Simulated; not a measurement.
**Single-point calculation of Cu$_{3}$Sn**

System: Cu$_{3}$Sn (Fm-3m, 4 atoms in the cell).
Method: DFT PBE, scalar-relativistic, plane waves, PAW, PAW set soft_1, no spin polarisation.

The structure derives from a Materials Project entry. Figures and captions count atoms from 1; the log counts them from 0 in places.

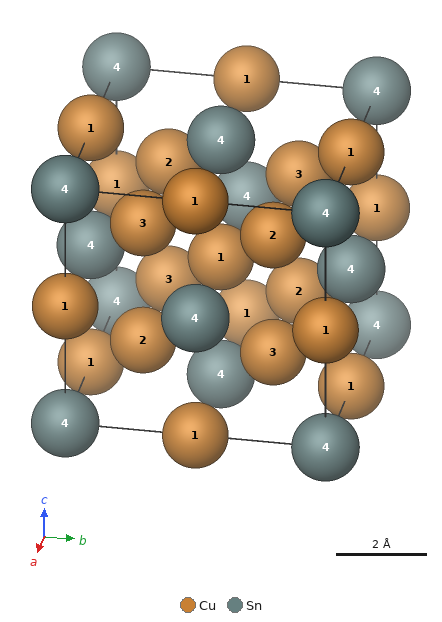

*The input geometry (spheres-only view of the cell 4 times as large as that of the calculation, set on its symmetry axes, seen at an oblique angle; atoms are numbered from 1 in the order of the input). An atom can appear more than once, as a periodic image.*

Summary

| quantity | value |
| --- | --- |
| outcome | converged |
| space group (tolerance 0.01 Å) | Fm-3m (225) |
| electrons treated | 71 |
| free energy | −25899.2885 eV |
| Fermi energy | 18.024 eV |
| gap on the k-point mesh | none (metallic) |
| pressure | 16.39 GPa |
| largest force (length of the vector) | under 0.001 eV/Å |
| hardware | 2 threads of Intel Xeon (Granite Rapids), 32 GiB of memory available, shared host |
| wall time | 5.5 s (CPU time 10 s) |
| peak memory | 0.52 GiB |

Notes

The cell is under a pressure of 16.4 GPa at this level, so it is not at its equilibrium volume.

Input
```yaml
crystal:
  lattice:
    - [0.0, 2.9684849071, 2.9684849071]
    - [2.9684849071, 0.0, 2.9684849071]
    - [2.9684849071, 2.9684849071, 0.0]
  atoms:
    - { symbol: Cu, position: [0.5, 0.5, 0.5] }
    - { symbol: Cu, position: [0.75, 0.75, 0.75] }
    - { symbol: Cu, position: [0.25, 0.25, 0.25] }
    - { symbol: Sn, position: [0.0, 0.0, 0.0] }
basis:
  ecutwfc: 520.0
kpoints:
  mp_grid: { grid: [12, 12, 12] }
hamiltonian:
  xc: pbe
  pseudopotentials: { kind: paw, paw: { folder: soft_1 } }
scf:
  occupations: { method: gaussian, width: 0.15 }
output:
  forces: true
  stress: true
  eigenvalues: true
  write_density: true
  write_potential: true
  elf: true
  volumetric_format: npy
```

Launched with:
```bash
dft run input.yaml --threads 2 --pin off --max-ram 4096MiB --backend cpu --events-out ev --progress --plain --runs-dir out
```

Log
```
Engine: dft, x86_64-unknown-linux-gnu
Pseudopotentials: kind: paw
Pseudopotential: Cu, paw, valence charge 19, recommended cutoff 420 eV (normal), [file]
Pseudopotential: Sn, paw, valence charge 14, recommended cutoff 420 eV (normal), [file]
Functional definition: PBE
  parameter kappa = 0.804
  parameter beta = 0.06672455060314922
  exchange = pbe_x(kappa = kappa, mu = beta*pi^2/3)
  correlation = pbe_c(beta = beta)
Crystal: 4 atoms, lattice volume = 52.316 Å³
Basis set: ecut = 520 eV, 1411 PW (Γ), exchange–correlation on 64×64×64 points (8 copies of the dense FFT grid, shifted against one another)
Bands: 43, of which v1, the nominal top of the filled ones, is band 36 counted from 1 (35 counted from 0)
Symmetry: 48 space group operations
Space group: Fm-3m (ITA 225), of the structure as read, at distance tolerance 3.7e-5 Å
k-points: 72 of 1728
Non-local potential: Cu, projectors of the file, l = 0: 3, l = 1: 2, l = 2: 3, l = 3: 1
Non-local potential: Sn, projectors of the file, l = 0: 2, l = 1: 2, l = 2: 2, l = 3: 1
PAW form: soft (Blöchl's): semilocal exchange-correlation on the pseudo side does not see the compensation charge
PAW one-centre angular grid: Cu, 590 points (default); XC on 64 Gauss nodes
PAW one-centre angular grid: Sn, 590 points (default); XC on 64 Gauss nodes
Initial density: superposition of atomic densities (chi_scale 0.1, normalization cell, long waves kept (reshape's long-wave potential 0.00 eV rms))
Initial wavefunctions: pseudopotential atomic-orbital guess
Functional: x = pbe(κ = 0.804, μ = 0.2195149727645171), c = pbe(β = 0.06672455060314922)
SCF iter   1: F=—  HF=-25902.008380 eV  |F-HF|=—  |Δ(HF+E_count)|=         —  Δρ=2.19e-1  dr2=1.59e1  ethr=3.10e-3  ⟨swp⟩=6.5  Hψ=11236  notcnv=0  defer=6
preconditioner: auto → Kerker (q_TF=auto, 2.871 Å⁻¹)  [metal: Δε(μ)=0.045 eV  Ē_g=12.901 eV  σ=0.150 eV  W_gap=0.17  n_scr=14 (ndim 8)  ℏωp=35.2 eV  f_vac=0.000  D(μ)=0.95/eV (n_scr^D=0)]
SCF iter   2: F=—  HF=-25899.823066 eV  |F-HF|=—  |Δ(HF+E_count)|=    2.19e0  Δρ=5.91e-2  dr2=1.59e0  ethr=3.10e-3  ⟨swp⟩=2.0  Hψ=6397  notcnv=0  defer=152
SCF iter   3: F=—  HF=-25899.396384 eV  |F-HF|=—  |Δ(HF+E_count)|=   4.27e-1  Δρ=4.19e-2  dr2=8.03e-1  ethr=2.24e-3  ⟨swp⟩=2.0  Hψ=3997  notcnv=0  defer=150
SCF iter   4: F=—  HF=-25899.255986 eV  |F-HF|=—  |Δ(HF+E_count)|=   1.40e-1  Δρ=8.68e-3  dr2=3.60e-2  ethr=1.13e-3  ⟨swp⟩=2.0  Hψ=4366  notcnv=0  defer=150
SCF iter   5: F=—  HF=-25899.287497 eV  |F-HF|=—  |Δ(HF+E_count)|=   3.15e-2  Δρ=2.25e-3  dr2=1.11e-3  ethr=5.07e-5  ⟨swp⟩=2.0  Hψ=5237  notcnv=0  defer=149
SCF iter   6: F=—  HF=-25899.288520 eV  |F-HF|=—  |Δ(HF+E_count)|=   1.02e-3  Δρ=6.86e-4  dr2=1.27e-4  ethr=1.57e-6  ⟨swp⟩=2.0  Hψ=5522  notcnv=0  defer=149
SCF iter   7: F=—  HF=-25899.288531 eV  |F-HF|=—  |Δ(HF+E_count)|=   1.05e-5  Δρ=4.65e-4  dr2=8.58e-5  ethr=1.79e-7  ⟨swp⟩=2.0  Hψ=5345  notcnv=0  defer=149
SCF iter   8: F=—  HF=-25899.288512 eV  |F-HF|=—  |Δ(HF+E_count)|=   1.92e-5  Δρ=9.78e-5  dr2=6.18e-6  ethr=1.21e-7  ⟨swp⟩=2.0  Hψ=3929  notcnv=0  defer=149
SCF iter   9: F=—  HF=-25899.288511 eV  |F-HF|=—  |Δ(HF+E_count)|=   2.67e-7  Δρ=2.96e-5  dr2=5.92e-7  ethr=8.70e-9  ⟨swp⟩=2.0  Hψ=4249  notcnv=0  defer=149
SCF iter  10: F=—  HF=-25899.288511 eV  |F-HF|=—  |Δ(HF+E_count)|=   2.77e-7  Δρ=9.62e-6  dr2=2.92e-8  ethr=1.41e-10  ⟨swp⟩=13.8  Hψ=25150  notcnv=0
SCF iter  11: F=-25899.288511 eV  HF=-25899.288511 eV  |F-HF|=1.50e-8  |Δ(HF+E_count)|=   1.89e-8  Δρ=4.37e-6  dr2=7.81e-9  ethr=4.11e-11  ⟨swp⟩=7.5  Hψ=17354  notcnv=0
SCF 1 converged in 11 iterations: F = -25899.288511 eV  dr2 = 7.81e-9
  greatest PAW one-centre occupation: 1.000 electrons in one spin orbital (limit 2), on the Cu atom at site 0 (counted from 0), in its partial waves of l = 0
```

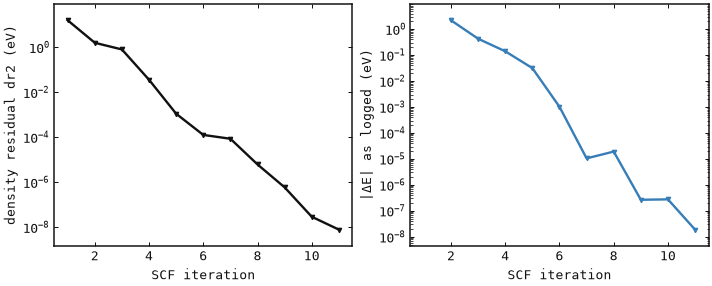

*Convergence of the self-consistent field: density residual dr2 and size of the energy change against the SCF iteration.*

The residual falls at every step.

```
SCF converged after 11 iterations
Free energy (F): -25899.288511 eV
Harris-Foulkes:  -25899.288511 eV  (|F-HF|=1.50e-8)
Internal energy: -25899.280229 eV  (E = F + TS)
E sigma→0 (E₀):  -25899.284370 eV
Entropy (-TS):   -0.008282 eV (-2.070 meV/atom)
Fermi energy:    18.024301 eV
--- Per-component energies (eV) ---
  E_band       = -1049.283249
  E_kinetic    = 958.888183
  E_local      = -14715.262777  (includes V_loc(G=0)·N_el)
  E_nonlocal   = 2824.906815
  E_hartree    = 6397.179455
  E_xc         = -335.179343
  E_vxc        = -350.963412  (∫ρ·V_xc dr)
  E_paw        = -9822.167272  (= ΣΔE_a)
  E_vpaw       = -2561.217325  (= ΣTr[D̂ρ^β])
  E_aug_tail   = 0.001200  (compensation charges beyond the density's cutoff)
  E_ewald      = -11207.646490
  E_smearing   = -0.008282  (= −TS)
  E_closure    = -0.000000  (closes the sum)
  Σ components = -25899.288511   (vs F -25899.288511, Δ=0.00e0)
--- Forces (eV/Å), atoms counted from 1 ---
  atom   1  Cu     0.00000000    -0.00000000    -0.00000000
  atom   2  Cu     0.00000000    -0.00000000     0.00000000
  atom   3  Cu     0.00000000     0.00000000    -0.00000000
  atom   4  Sn    -0.00000000     0.00000000     0.00000000
  max |Σ_I F_I| component: 2.31e-18 eV/Å
--- Stress (GPa, compression-positive) ---
       16.386956       0.000000       0.000000
       -0.000000      16.386956       0.000000
       -0.000000      -0.000000      16.386956
  P = ⅓ Tr σ = 16.3870 GPa (163.870 kbar)
--- Band table (eV; the first three rows and the last of 72) ---
  k-point 0: bands = ["-95.5728", "-95.5713", "-95.0858", "-52.9570", "-52.9570", "-52.9570", "-52.9502", "-52.9502", "-52.9502", "-52.4686", "-52.4686", "-52.4686", "-3.9720", "-3.9720", "-3.9720", "-3.9089", "-3.9089", "5.6992", "12.7847", "12.7847", "12.7847", "13.1218", "13.1218", "13.9470", "13.9470", "13.9470", "14.8760", "14.8760", "14.8760", "14.9169", "14.9169", "15.1652", "15.1652", "20.0927", "20.4382", "20.4382", "20.4382", "21.4566", "21.4566", "21.4566", "22.4726", "23.2217", "23.2217"]
  k-point 1: bands = ["-95.5728", "-95.5713", "-95.0858", "-52.9569", "-52.9569", "-52.9569", "-52.9503", "-52.9503", "-52.9502", "-52.4686", "-52.4686", "-52.4686", "-3.9720", "-3.9711", "-3.9711", "-3.9086", "-3.9086", "5.7893", "12.7089", "12.7735", "12.7735", "13.1682", "13.1682", "13.9350", "13.9350", "13.9501", "14.7756", "14.7839", "14.7839", "14.9840", "14.9840", "15.1576", "15.1576", "19.0351", "20.1706", "20.1706", "20.4571", "21.7360", "21.7360", "21.8039", "22.8681", "23.1500", "23.1500"]
  k-point 2: bands = ["-95.5727", "-95.5714", "-95.0858", "-52.9568", "-52.9566", "-52.9566", "-52.9506", "-52.9506", "-52.9503", "-52.4687", "-52.4685", "-52.4685", "-3.9720", "-3.9688", "-3.9688", "-3.9077", "-3.9077", "6.0571", "12.4656", "12.7610", "12.7610", "13.2785", "13.2785", "13.9030", "13.9030", "13.9252", "14.5226", "14.6538", "14.6538", "15.0362", "15.0362", "15.1436", "15.1436", "17.7245", "19.7834", "19.7834", "20.2051", "21.7949", "21.7949", "22.3302", "22.9484", "23.4417", "23.4417"]
  k-point 71: bands = ["-95.5720", "-95.5720", "-95.0858", "-52.9596", "-52.9580", "-52.9539", "-52.9539", "-52.9483", "-52.9483", "-52.4688", "-52.4688", "-52.4680", "-3.9676", "-3.9676", "-3.9451", "-3.9147", "-3.8972", "8.9561", "11.4629", "11.4629", "12.2986", "13.3962", "13.6792", "13.6792", "13.7769", "14.0115", "14.0115", "14.3775", "14.4263", "15.0659", "15.0659", "15.1107", "15.1628", "15.3314", "15.3314", "15.3585", "22.1024", "22.3335", "22.8188", "22.8188", "29.0337", "29.0337", "29.6366"]
```

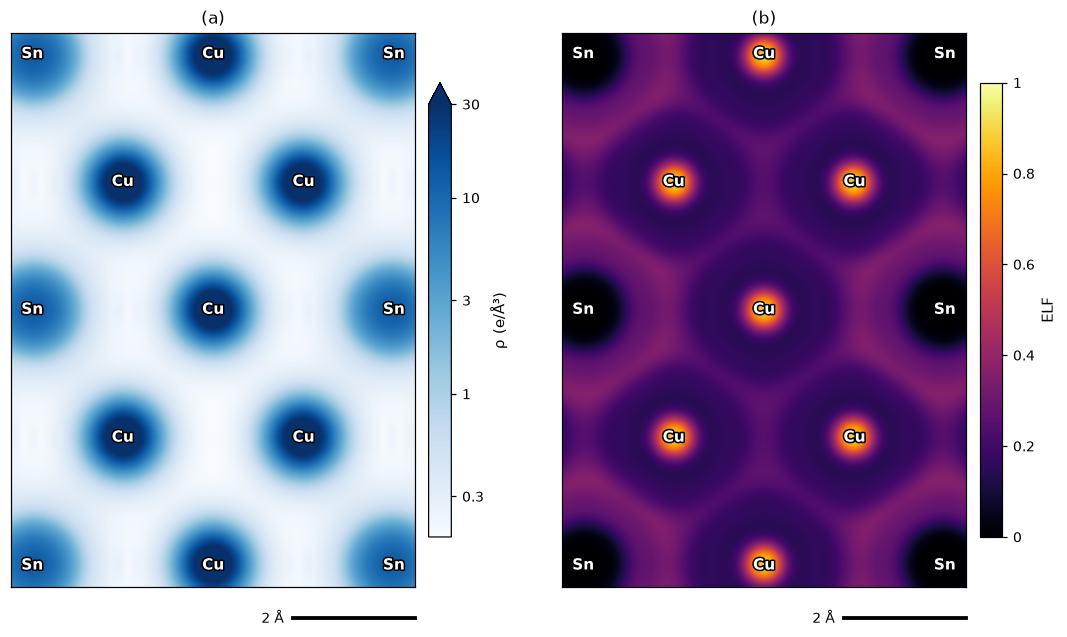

*(a) valence charge density (pseudo); (b) ELF on the (110) plane of the conventional cell.*

Atoms in the plane: Cu and Sn. Cu–Cu (2.57 Å): the density is about 0.26 e/Å³ at the midpoint; the ELF is about 0.25 at the midpoint (no shared electron pair). Cu–Sn (2.57 Å): the density is about 0.34 e/Å³ at the midpoint; the ELF is about 0.30 at the midpoint; no localised pair between them. Away from the nuclei the density in this plane falls to 0.19 e/Å³ at its lowest. The strong features right at Cu lie inside the PAW spheres (semicore, d or f shells) and say nothing about bonding. In a PAW calculation such maps are meaningful between the atoms, not at the nuclei.

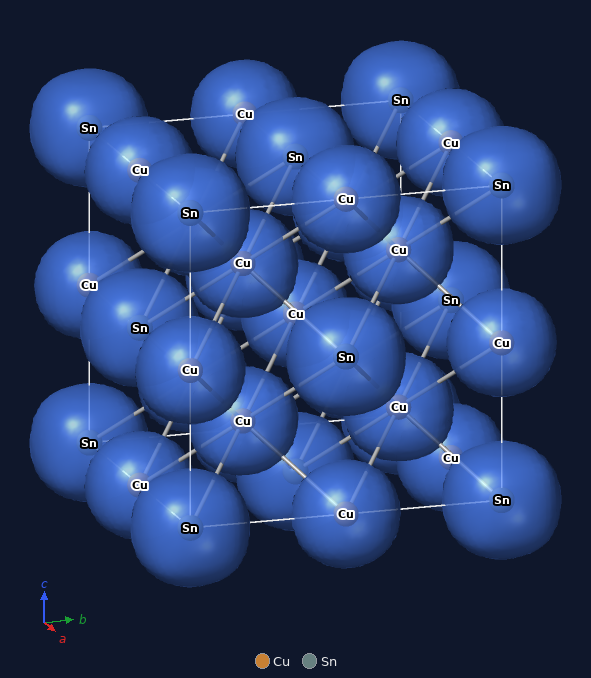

*Isosurface of the valence charge density (pseudo) at 0.4 e/Å³ (blue), seen slightly off an axis. Sticks mark near contacts. The outline is the cell set on symmetry axes.*

At this value the density breaks into separate islands; it holds about 85 % of the electrons treated as valence (semicore included). It is pinched off along the Cu–Cu (2.57 Å) and Cu–Sn (2.57 Å) contacts. On the grid the lowest density along these lines, outside the cores, is 0.27 e/Å³ (Cu–Cu, 2.57 Å) and 0.34 e/Å³ (Cu–Sn, 2.57 Å).
